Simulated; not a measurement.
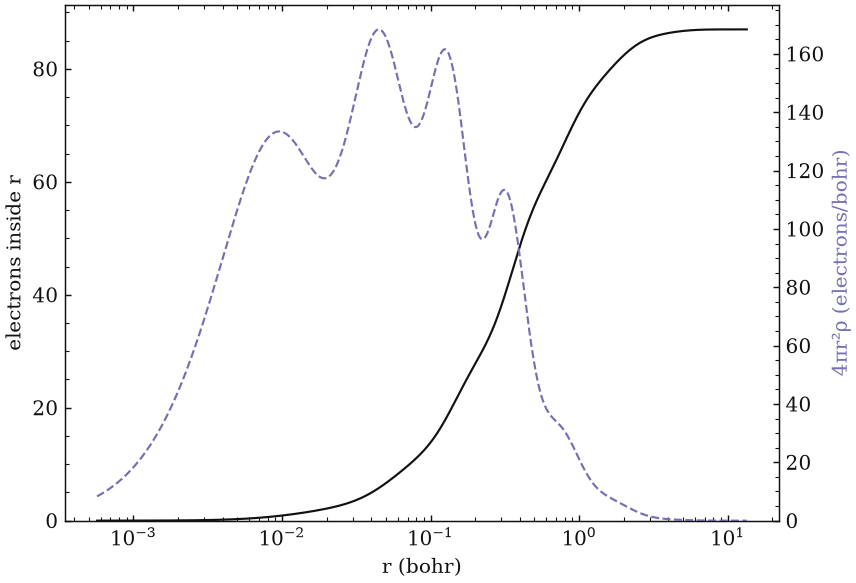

The radium ion Ra⁺ in the configuration [Rn] 7s1. Level of theory: Dirac Kohn-Sham, LDA (Slater exchange, Perdew-Wang correlation), spin-unpolarised, spherical densities, point nucleus. Computed with the in-house radial solver.

The plot shows the number of electrons inside radius r (solid) and the radial density 4πr²ρ (dashed).

**Describe it and give its main numbers.**

The count levels off at 87 electrons. Half of them lie within 0.348 bohr, 90 % within 1.43 bohr and 99 % within 3.63 bohr. The radial density has minima at 0.0192, 0.0792 and 0.224 bohr, where the count stands at 2.0, 10.9 and 30.1; these part the shells that the density resolves.

The run behind this took 0.27 s of wall time on one thread (processor not recorded).
